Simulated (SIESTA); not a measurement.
## DyClO: 7 runs along one coordinate

System: DyClO (6 atoms in the cell).
Method: Kohn-Sham DFT of a periodic cell, vdW-DF-cx, PseudoDojo 0.4 standard with PseudoDojo 3+ lanthanides (4f in the core), converted to PSML, spin-polarised (SIESTA 5.4.2).

The 7 runs differ only in the geometry, by an even scaling of the cell at fixed fractional positions. The structure derives from a Materials Project entry.

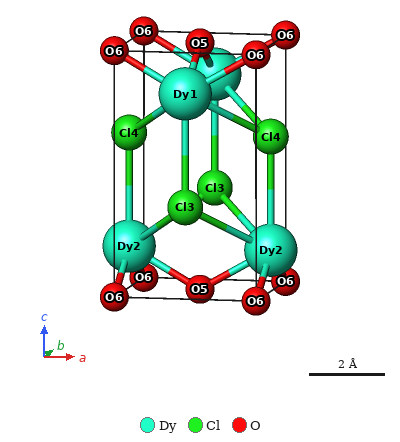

Figure 1. The structure of run 4 (ball-and-stick view of the cell of the calculation, seen slightly off an axis; atoms are numbered from 1 in the order of the input).

### Input of run 4
```
SystemName                      DyClO
SystemLabel                     DyClO
NumberOfSpecies                 3
NumberOfAtoms                   6
%block ChemicalSpeciesLabel
  1  66 Dy
  2  17 Cl
  3   8 O
%endblock ChemicalSpeciesLabel

LatticeConstant                 1.0 Ang
%block LatticeVectors
     3.9101890000     0.0000000000     0.0000000000
     0.0000000000     3.9101890000     0.0000000000
     0.0000000000     0.0000000000     6.7236440000
%endblock LatticeVectors
AtomicCoordinatesFormat         Fractional
%block AtomicCoordinatesAndAtomicSpecies
     0.5000000000     0.0000000000     0.8331340000  1  Dy
     0.0000000000     0.5000000000     0.1668660000  1  Dy
     0.5000000000     0.0000000000     0.3722340000  2  Cl
     0.0000000000     0.5000000000     0.6277660000  2  Cl
     0.5000000000     0.5000000000     0.0000000000  3  O
     0.0000000000     0.0000000000     0.0000000000  3  O
%endblock AtomicCoordinatesAndAtomicSpecies

%block kgrid.MonkhorstPack
    5   0   0  0.0
    0   5   0  0.0
    0   0   3  0.0
%endblock kgrid.MonkhorstPack
XC.Functional                   VDW
XC.Authors                      BH
PAO.BasisSize                   DZP
PAO.EnergyShift                 0.002 Ry
Mesh.Cutoff                     800 Ry
Spin                            polarized
%block DM.InitSpin
    1   5.000
    2   5.000
    3   0.000
    4   0.000
    5   0.000
    6   0.000
%endblock DM.InitSpin
OccupationFunction              FD
ElectronicTemperature           0.05 eV
MaxSCFIterations                200
SCF.MustConverge                false
SCF.Mixer.Method                Pulay
SCF.Mixer.Weight                0.1
SCF.Mixer.History               10
SCF.DM.Tolerance                5.0e-05
SCF.H.Tolerance                 1.0e-03 eV
WriteForces                     true
Charge.Mulliken                 end
%block SyntheticAtoms
  1
  6 6 5 5
  2.0 0.0 1.0 0.0
%endblock SyntheticAtoms
```

Command:
```bash
siesta < DyClO.fdf > DyClO.out 2>&1
```

Lattice vectors (Å) and fractional positions of run 4:
```
   3.910189    0.000000    0.000000
   0.000000    3.910189    0.000000
   0.000000    0.000000    6.723644
Dy  0.500000  0.000000  0.833134
Dy  0.000000  0.500000  0.166866
Cl  0.500000  0.000000  0.372234
Cl  0.000000  0.500000  0.627766
O   0.500000  0.500000  0.000000
O   0.000000  0.000000  0.000000
```

Run 2 differs from it as follows:
```diff
-     3.9101890000     0.0000000000     0.0000000000
-     0.0000000000     3.9101890000     0.0000000000
-     0.0000000000     0.0000000000     6.7236440000
+     3.8573421299     0.0000000000     0.0000000000
+     0.0000000000     3.8573421299     0.0000000000
+     0.0000000000     0.0000000000     6.6327728065
```

### Results, with one run withheld

```csv
run,volume per atom (Å³),"free energy per atom, from the lowest run given (meV)",pressure (GPa),gap on the mesh (eV)
1,16.106,5.13,3.86,5.19
2,16.448,?,?,?
3,16.791,0.00,−1.26,5.20
4,17.134,5.06,−3.43,5.20
5,17.476,14.51,−5.36,5.17
6,17.819,27.87,−7.08,5.12
7,18.162,44.72,−8.63,5.08
```

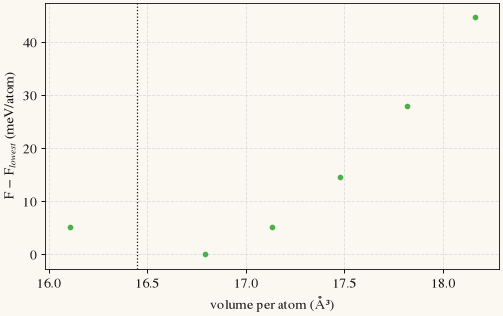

Figure 2. Free energy per atom of the runs given; the dotted line marks run 2.

Fit the runs given and predict run 2.

A cubic polynomial in V^(−2/3) (the Birch–Murnaghan form), fitted to the 6 runs given, misses them by at most 0.01 meV per atom. With x = V^(−2/3) − 0.14993 Å⁻², it reads F = 7.1857 − 4272.5 x + 5.7162e+05 x² + 1.0025e+06 x³ (meV per atom). At run 2 it gives −0.18 meV per atom, and the run itself gives −0.17. The slope of the fit gives a pressure −dF/dV of 1.16 GPa there, and the run prints 1.16 GPa. The fit has its minimum at 16.607 Å³ per atom, where V d²F/dV² gives 118 GPa. Cell shape and fractional positions are held, so this is the stiffness under even scaling; the relaxed bulk modulus wasn't computed. The gap on the mesh lies between 5.08 eV (run 7) and 5.20 eV (run 3); run 2 has 5.20 eV. These are gaps of this functional on this mesh, which can miss the band edges; they aren't the measured gap.

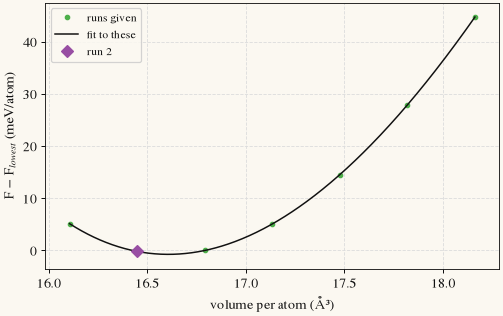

Figure 3. The fit and the withheld run.

### Some lines of the output (run 2)
```
[...]
outcell: Cell volume (Ang**3)        :     98.6896
stepf: Fermi-Dirac step function
siesta: Etot    =     -4155.157629
siesta: FreeEng =     -4155.157629
        iscf     Eharris(eV)        E_KS(eV)     FreeEng(eV)     dDmax    Ef(eV) dHmax(eV)
siesta: E_KS(eV) =            -4165.7164
siesta: E_KS - E_eggbox =     -4165.7164
siesta: Etot    =     -4165.716359
siesta: FreeEng =     -4165.716359
siesta:         Fermi =      -3.240292
siesta: Cell volume =         98.689612 Ang**3
    Orbital volume contribution        =           6.195710 eV
```

Notes on the run: xc_check: WARNING: Pseudopotential generated with GGA PBE functional. Points of doubt noted for this run: mulliken charges of long orbitals; trivalent lanthanide file without f moment. With a small basis of atomic orbitals these values can differ much from converged plane-wave results.

Run times: 7 timed runs behind this (vdW-DF-cx single point; inputs of 6 atoms) needed 7.1 to 8.5 min of wall time each (median 7.5 min), on one thread of Arm Neoverse V1. The hosts were shared with other jobs.
